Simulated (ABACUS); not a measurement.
## Band-structure run, with input and output: V

V (Im-3m, 1 atom in the cell), computed with Kohn-Sham DFT of a periodic cell, BP86, PseudoDojo NC SR 0.5 PBE standard, spin-polarised (ABACUS 3.10.1).

The structure derives from an entry of the Crystallography Open Database. It belongs to a series of runs on one base structure; here: bands on the converged density.

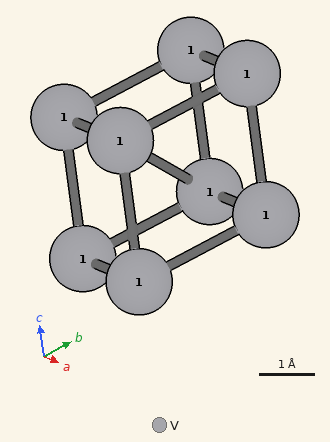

*The structure as given in the input (ball-and-stick view of the cell of the calculation, seen slightly off an axis; atoms are numbered from 1 in the order of the input).*

Near neighbours in the crystal (not all of them lie inside the picture): V has 8 V at 2.62 Å.

## Summary

```csv
quantity,value
outcome,converged
space group (tolerance 0.01 Å),Im-3m (229)
electrons treated,13
Fermi energy of the self-consistent step,16.007 eV
net moment of the cell,0.00 μB
integrated absolute moment,0.00 μB
hardware,"4 threads of AMD EPYC (Zen 5), 16 GiB of memory available, shared host"
wall time,2.2 s (CPU time 8.8 s)
peak memory,0.36 GiB
```

## The input
```
INPUT_PARAMETERS
suffix              V
calculation         nscf
basis_type          pw
pseudo_dir          ./
symmetry            -1
dft_functional      GGA_X_B88+GGA_C_P86
ecutwfc             84.0
pseudo_rcut         10
nspin               2
nbands              18
ks_solver           dav
smearing_method     fd
smearing_sigma      0.00367493
scf_thr             1e-08
scf_nmax            100
mixing_type         broyden
mixing_beta         0.4
init_chg            file
pw_diag_thr         1e-07
out_band            1
kpar                4
```

## File STRU
```
ATOMIC_SPECIES
V 50.9415 V.upf

LATTICE_CONSTANT
1.8897261246

LATTICE_VECTORS
1.5143500000 1.5143500000 1.5143500000
-1.5143500000 1.5143500000 1.5143500000
-1.5143500000 -1.5143500000 1.5143500000

ATOMIC_POSITIONS
Direct

V
0.0
1
0.0000000000 0.0000000000 0.0000000000 1 1 1 mag 2
```

## File KPT
```
K_POINTS
8
Line
0.00000000 0.00000000 0.00000000 10 // G
-0.50000000 -0.50000000 -0.50000000 10 // H
0.00000000 0.00000000 -0.50000000 10 // N
0.00000000 0.00000000 0.00000000 10 // G
-0.25000000 0.25000000 -0.25000000 10 // P
-0.50000000 -0.50000000 -0.50000000 1 // H
-0.25000000 0.25000000 -0.25000000 10 // P
0.00000000 0.00000000 -0.50000000 1 // N
```

Run as:
```bash
OMP_NUM_THREADS=1 mpirun -np 4 abacus > log
```

## The program's output
```
ABACUS v3.10.1

               Atomic-orbital Based Ab-initio Computation at UStc

 ------------------------------------------------------------------------------------

 READING GENERAL INFORMATION
                           global_out_dir = OUT.V/
                           global_in_card = INPUT
                               pseudo_dir = ./
                              orbital_dir =
                                    DSIZE = 4
                                    GSIZE = 1

 READING UNITCELL INFORMATION
                                    ntype = 1
                  lattice constant (Bohr) = 1.88973
              lattice constant (Angstrom) = 1

 READING ATOM TYPE 1
                               atom label = V
                      L=0, number of zeta = 1
                      L=1, number of zeta = 1
                      L=2, number of zeta = 1
             number of atom for this type = 1
               magnetization of element 1 = 2

                        TOTAL ATOM NUMBER = 1
DIRECT COORDINATES
    atom                   x                   y                   z     mag                  vx                  vy                  vz
taud_V1            0.0000000000        0.0000000000        0.0000000000  2.0000        0.0000000000        0.0000000000        0.0000000000

                          Volume (Bohr^3) = 93.7423
                             Volume (A^3) = 13.8912

 Lattice vectors: (Cartesian coordinate: in unit of a_0)
             +1.51435            +1.51435            +1.51435
             -1.51435            +1.51435            +1.51435
             -1.51435            -1.51435            +1.51435
 Reciprocal vectors: (Cartesian coordinate: in unit of 2 pi/a_0)
            +0.330175                  -0           +0.330175
            -0.330175           +0.330175                  -0
                   +0           -0.330175           +0.330175
 The esolver type has been set to : ksdft_pw

                PAO radial cut off (Bohr) = 10

 Read in pseudopotential file is V.upf
                     pseudopotential type = NC
          exchange-correlation functional = PBE
                 nonlocal core correction = 1
                        valence electrons = 13
                                     lmax = 2
                           number of zeta = 4
                     number of projectors = 6
                           L of projector = 0
                           L of projector = 0
                           L of projector = 1
                           L of projector = 1
                           L of projector = 2
                           L of projector = 2
 XC functional updated to : GGA_X_B88+GGA_C_P86
          exchange-correlation functional = GGA_X_B88+GGA_C_P86
     initial pseudo atomic orbital number = 10
 The readin total magnetization is 2

 SETUP THE ELECTRONS NUMBER
             electron number of element V = 13
       total electron number of element V = 13
            AUTOSET number of electrons:  = 13
                           occupied bands = 7
                                   NBANDS = 18
                                   NLOCAL = 9

%%%%%%%%%%%%%%%%%%%%%%%%%%%%%%%%%%%%%%%%%%%%%%%%%%%%%%%%%%%%%%%%%%%%%%%%%%%%%%%%%%%%%%%%%%%%%%%%%%%%%%%%%%
 Warning: the number of valence electrons in pseudopotential > 5 for V: [Ar] 3d3 4s2
 Pseudopotentials with additional electrons can yield (more) accurate outcomes, but may be less efficient.
 If you're confident that your chosen pseudopotential is appropriate, you can safely ignore this warning.
%%%%%%%%%%%%%%%%%%%%%%%%%%%%%%%%%%%%%%%%%%%%%%%%%%%%%%%%%%%%%%%%%%%%%%%%%%%%%%%%%%%%%%%%%%%%%%%%%%%%%%%%%%

 SETUP THE PLANE WAVE BASIS
 energy cutoff for charge/potential (unit:Ry) = 336
            fft grid for charge/potential = [ 30, 30, 30 ]
                        fft grid division = [ 1, 1, 1 ]
        big fft grid for charge/potential = [ 30, 30, 30 ]
                                     nbxx = 27000
                                     nrxx = 27000

 SETUP PLANE WAVES FOR CHARGE/POTENTIAL
                    number of plane waves = 9861
                         number of sticks = 623

 PARALLEL PW FOR CHARGE/POTENTIAL
     PROC   COLUMNS(POT)             PW
        1            623           9861
 --------------- sum -------------------
        1            623           9861
                            number of |g| = 130
                                  max |g| = 30.3063
                                  min |g| = 0

----------- Double Check Mixing Parameters Begin ------------
mixing_type: broyden
mixing_beta: 0.4
mixing_gg0: 1
mixing_gg0_min: 0.1
mixing_beta_mag: 1.6
mixing_gg0_mag: 0
mixing_ndim: 8
----------- Double Check Mixing Parameters End ------------

 SETUP K-POINTS
                                    nspin = 2
                                   nkstot = 62
K-POINTS DIRECT COORDINATES
 KPOINTS    DIRECT_X    DIRECT_Y    DIRECT_Z  WEIGHT
       1  0.00000000  0.00000000  0.00000000  1.0000
       2 -0.05000000 -0.05000000 -0.05000000  1.0000
       3 -0.10000000 -0.10000000 -0.10000000  1.0000
       4 -0.15000000 -0.15000000 -0.15000000  1.0000
       5 -0.20000000 -0.20000000 -0.20000000  1.0000
       6 -0.25000000 -0.25000000 -0.25000000  1.0000
       7 -0.30000000 -0.30000000 -0.30000000  1.0000
       8 -0.35000000 -0.35000000 -0.35000000  1.0000
       9 -0.40000000 -0.40000000 -0.40000000  1.0000
      10 -0.45000000 -0.45000000 -0.45000000  1.0000
      11 -0.50000000 -0.50000000 -0.50000000  1.0000
      12 -0.45000000 -0.45000000 -0.50000000  1.0000
      13 -0.40000000 -0.40000000 -0.50000000  1.0000
      14 -0.35000000 -0.35000000 -0.50000000  1.0000
      15 -0.30000000 -0.30000000 -0.50000000  1.0000
      16 -0.25000000 -0.25000000 -0.50000000  1.0000
      17 -0.20000000 -0.20000000 -0.50000000  1.0000
      18 -0.15000000 -0.15000000 -0.50000000  1.0000
      19 -0.10000000 -0.10000000 -0.50000000  1.0000
      20 -0.05000000 -0.05000000 -0.50000000  1.0000
      21  0.00000000  0.00000000 -0.50000000  1.0000
      22  0.00000000  0.00000000 -0.45000000  1.0000
      23  0.00000000  0.00000000 -0.40000000  1.0000
      24  0.00000000  0.00000000 -0.35000000  1.0000
      25  0.00000000  0.00000000 -0.30000000  1.0000
      26  0.00000000  0.00000000 -0.25000000  1.0000
      27  0.00000000  0.00000000 -0.20000000  1.0000
      28  0.00000000  0.00000000 -0.15000000  1.0000
      29  0.00000000  0.00000000 -0.10000000  1.0000
      30  0.00000000  0.00000000 -0.05000000  1.0000
[... 32 further k points ...]

           k-point number in this process = 16
       minimum distributed K point number = 15
                             nks(nspin=2) = 32
                          nkstot(nspin=2) = 124

[... K-POINTS CARTESIAN COORDINATES: 32 rows ...]

[... K-POINTS DIRECT COORDINATES: 32 rows ...]

 SETUP PLANE WAVES FOR WAVE FUNCTIONS
     energy cutoff for wavefunc (unit:Ry) = 84
              fft grid for wave functions = [ 30, 30, 30 ]
                    number of plane waves = 1721
                         number of sticks = 197

 PARALLEL PW FOR WAVE FUNCTIONS
     PROC   COLUMNS(POT)             PW
        1            197           1721
 --------------- sum -------------------
        1            197           1721

 SETUP NONLOCAL PSEUDOPOTENTIALS IN PLANE WAVE BASIS
 V non-local projectors:
 projector 1 L=0
 projector 2 L=0
 projector 3 L=1
 projector 4 L=1
 projector 5 L=2
 projector 6 L=2
      TOTAL NUMBER OF NONLOCAL PROJECTORS = 18

 Init Non-Local PseudoPotential table :
 Init Non-Local-Pseudopotential done.

                                     npwx = 1264

 Make real space PAO into reciprocal space.
       max mesh points in Pseudopotential = 1001
     dq(describe PAO in reciprocal space) = 0.01
                                    max q = 1104

 number of pseudo atomic orbitals for V is 4
WARNING: norm of atomic wavefunction # 3 of atomic type V is 0.999996, renormalized
WARNING: norm of atomic wavefunction # 4 of atomic type V is 0.999746, renormalized

 -------------------------------------------
 NONSELF-CONSISTENT
 -------------------------------------------
                                 init_chg = file
 try to read charge from file
 Read in the charge density: OUT.V//V-CHARGE-DENSITY.restart

 PW ALGORITHM --------------- ION=   1  ELEC=   1--------------------------------
 k(1/124) Iter steps (avg)=11 threshold=1e-07
 k(2/124) Iter steps (avg)=11 threshold=1e-07
 k(3/124) Iter steps (avg)=14 threshold=1e-07
 k(4/124) Iter steps (avg)=14 threshold=1e-07
 k(5/124) Iter steps (avg)=17 threshold=1e-07
 k(6/124) Iter steps (avg)=11 threshold=1e-07
 k(7/124) Iter steps (avg)=10 threshold=1e-07
 k(8/124) Iter steps (avg)=11 threshold=1e-07
 k(9/124) Iter steps (avg)=14 threshold=1e-07
 k(10/124) Iter steps (avg)=20 threshold=1e-07
 k(11/124) Iter steps (avg)=20 threshold=1e-07
 k(12/124) Iter steps (avg)=21 threshold=1e-07
 k(13/124) Iter steps (avg)=18 threshold=1e-07
 k(14/124) Iter steps (avg)=16 threshold=1e-07
 k(15/124) Iter steps (avg)=18 threshold=1e-07
 k(16/124) Iter steps (avg)=19 threshold=1e-07
 k(17/124) Iter steps (avg)=11 threshold=1e-07
 k(18/124) Iter steps (avg)=10 threshold=1e-07
 k(19/124) Iter steps (avg)=13 threshold=1e-07
 k(20/124) Iter steps (avg)=19 threshold=1e-07
 k(21/124) Iter steps (avg)=19 threshold=1e-07
 k(22/124) Iter steps (avg)=11 threshold=1e-07
 k(23/124) Iter steps (avg)=11 threshold=1e-07
 k(24/124) Iter steps (avg)=11 threshold=1e-07
 k(25/124) Iter steps (avg)=13 threshold=1e-07
 k(26/124) Iter steps (avg)=20 threshold=1e-07
 k(27/124) Iter steps (avg)=20 threshold=1e-07
 k(28/124) Iter steps (avg)=20 threshold=1e-07
 k(29/124) Iter steps (avg)=16 threshold=1e-07
 k(30/124) Iter steps (avg)=14 threshold=1e-07
 k(31/124) Iter steps (avg)=17 threshold=1e-07
 k(32/124) Iter steps (avg)=18 threshold=1e-07
[... levels at 32 k points of this process ...]

          total magnetism (Bohr mag/cell) = 0.000152778
       absolute magnetism (Bohr mag/cell) = 0.000195562
                        nelec for spin up = 6.50008
                      nelec for spin down = 6.49992

 Density error is 0.00000000000
                          Error Threshold = 1.00000000000e-07
----------------------------------------------------------
     Energy           Rydberg                 eV
----------------------------------------------------------
 E_KohnSham     -147.8116322372      -2011.0804291068
 E_KS(sigma->0) -147.8106931687      -2011.0676524243
 E_Harris       -147.8116322372      -2011.0804291068
 E_band         -11.2178914933       -152.6272438545
 E_one_elec     -46.6246761593       -634.3612631716
 E_Hartree      29.2756475043        398.3156186983
 E_xc           -23.0020468947       -312.9589034315
 E_Ewald        -107.4586785505      -1462.0503278371
 E_entropy(-TS) -0.0018781370        -0.0255533650
 E_descf        0.0000000000         0.0000000000
 E_exx          0.0000000000         0.0000000000
 E_Fermi        1.2035697477         16.3754065091
----------------------------------------------------------

 charge density convergence is achieved
 final etot is -2011.0804291 eV
 EFERMI = 16.375406509 eV

 STATE ENERGY(eV) AND OCCUPATIONS    NSPIN == 2
SPIN UP :
 1/16 kpoint (Cartesian) = 0.0000 0.0000 0.0000 (1205 pws)
       1       -47.7678      0.0161290
       2       -21.1208      0.0161290
       3       -21.1208      0.0161290
       4       -21.1208      0.0161290
       5        9.52259      0.0161290
       6        16.3804     0.00765936
       7        16.3804     0.00765933
       8        16.3804     0.00765932
       9        18.3293    1.72282e-19
      10        18.3293    1.72282e-19
      11        36.4089        0.00000
      12        36.4089        0.00000
      13        36.4089        0.00000
      14        42.9851        0.00000
      15        42.9851        0.00000
      16        46.5680        0.00000
      17        46.5680        0.00000
      18        46.5680        0.00000

 2/16 kpoint (Cartesian) = 0.0000 0.0000 -0.033017 (1229 pws)
       1       -47.7594      0.0161290
       2       -21.1497      0.0161290
       3       -21.1338      0.0161290
       4       -21.1338      0.0161290
       5        9.71908      0.0161290
       6        16.3684     0.00862550
       7        16.3684     0.00862544
       8        16.4500     0.00296057
       9        18.1770    3.62675e-18
      10        18.3863    5.51266e-20
      11        35.8973        0.00000
      12        36.5478        0.00000
      13        36.5478        0.00000
      14        41.7690        0.00000
      15        43.9939        0.00000
      16        44.9928        0.00000
      17        44.9928        0.00000
      18        46.5539        0.00000

 3/16 kpoint (Cartesian) = 0.0000 0.0000 -0.066035 (1229 pws)
       1       -47.7352      0.0161290
       2       -21.2287      0.0161290
       3       -21.1715      0.0161290
       4       -21.1715      0.0161290
       5        10.2863      0.0161290
       6        16.3528     0.00986050
       7        16.3528     0.00986050
       8        16.6541    6.09940e-05
       9        17.7425    2.15497e-14
      10        18.5431    2.39300e-21
      11        34.9273        0.00000
      12        36.7452        0.00000
      13        36.7452        0.00000
      14        39.5096        0.00000
      15        43.5051        0.00000
      16        43.5051        0.00000
      17        46.4290        0.00000
      18        46.5208        0.00000

 4/16 kpoint (Cartesian) = 0.0000 0.0000 -0.099052 (1217 pws)
       1       -47.6984      0.0161290
       2       -21.3385      0.0161290
       3       -21.2311      0.0161290
       4       -21.2311      0.0161290
       5        11.1538      0.0161290
       6        16.3838     0.00738597
       7        16.3838     0.00738597
       8        16.9783    9.35197e-08
       9        17.0889    1.02409e-08
      10        18.7660    2.77576e-23
      11        34.0553        0.00000
      12        36.3467        0.00000
      13        36.3467        0.00000
      14        37.2744        0.00000
      15        43.1124        0.00000
      16        43.1124        0.00000
      17        46.4925        0.00000
      18        49.6588        0.00000

 5/16 kpoint (Cartesian) = 0.0000 0.0000 -0.13207 (1216 pws)
       1       -47.6538      0.0161290
       2       -21.4546      0.0161290
       3       -21.3075      0.0161290
       4       -21.3075      0.0161290
       5        12.1862      0.0161290
       6        16.3053      0.0129416
       7        16.5200    0.000847872
       8        16.5200    0.000847872
       9        17.3984    2.09786e-11
      10        19.0391    1.17757e-25
      11        33.4213        0.00000
      12        35.0165        0.00000
      13        35.0165        0.00000
      14        35.4605        0.00000
      15        44.1007        0.00000
      16        44.1007        0.00000
      17        46.5040        0.00000
      18        51.1830        0.00000

 6/16 kpoint (Cartesian) = 0.0000 0.0000 -0.16509 (1208 pws)
       1       -47.6065      0.0161290
       2       -21.5552      0.0161290
       3       -21.3938      0.0161290
       4       -21.3938      0.0161290
       5        13.1466      0.0161290
       6        15.4866      0.0161290
       7        16.8077    2.83395e-06
       8        16.8077    2.83395e-06
       9        17.8803    1.36991e-15
      10        19.4549    2.88271e-29
      11        33.0115        0.00000
      12        33.1894        0.00000
      13        33.1894        0.00000
      14        34.2568        0.00000
      15        45.9674        0.00000
      16        45.9674        0.00000
      17        46.5945        0.00000
      18        49.1857        0.00000

[... levels at 26 further k points ...]

 --------------------------------------------
 !FINAL_ETOT_IS -2011.080429106822 eV
 --------------------------------------------

 Output bands in file: OUT.V/BANDS_1.dat

 Output bands in file: OUT.V/BANDS_2.dat
```

## Standard output
```
ABACUS v3.10.1

               Atomic-orbital Based Ab-initio Computation at UStc

 dft_functional readin is: GGA_X_B88+GGA_C_P86
 dft_functional in pseudopot file is: PBE
 Please make sure this is what you need

%%%%%%%%%%%%%%%%%%%%%%%%%%%%%%%%%%%%%%%%%%%%%%%%%%%%%%%%%%%%%%%%%%%%%%%%%%%%%%%%%%%%%%%%%%%%%%%%%%%%%%%%%
 Warning: the number of valence electrons in pseudopotential > 5 for V: [Ar] 3d3 4s2
 Pseudopotentials with additional electrons can yield (more) accurate outcomes, but may be less efficient.
 If you're confident that your chosen pseudopotential is appropriate, you can safely ignore this warning.
%%%%%%%%%%%%%%%%%%%%%%%%%%%%%%%%%%%%%%%%%%%%%%%%%%%%%%%%%%%%%%%%%%%%%%%%%%%%%%%%%%%%%%%%%%%%%%%%%%%%%%%%%

 UNIFORM GRID DIM        : 30 * 30 * 30
 UNIFORM GRID DIM(BIG)   : 30 * 30 * 30
func,idGGA_X_B88 106
func,idGGA_C_P86 132
 ---------------------------------------------------------
 ---------------------------------------------------------
 SPIN    KPOINTS         PROCESSORS  THREADS
 2       124             4           4
 ---------------------------------------------------------
 Use plane wave basis
 ---------------------------------------------------------
 ELEMENT NATOM       XC
 V       1
 ---------------------------------------------------------
 Initial plane wave basis and FFT box
 ---------------------------------------------------------
 -------------------------------------------
 NONSELF-CONSISTENT :
 -------------------------------------------
 START CHARGE      : file
 ITER      TMAG       AMAG        ETOT/eV          EDIFF/eV         DRHO     TIME/s
 DA1      1.53e-04   1.96e-04  -2.01108043e+03   0.00000000e+00   0.0000e+00   1.96
```
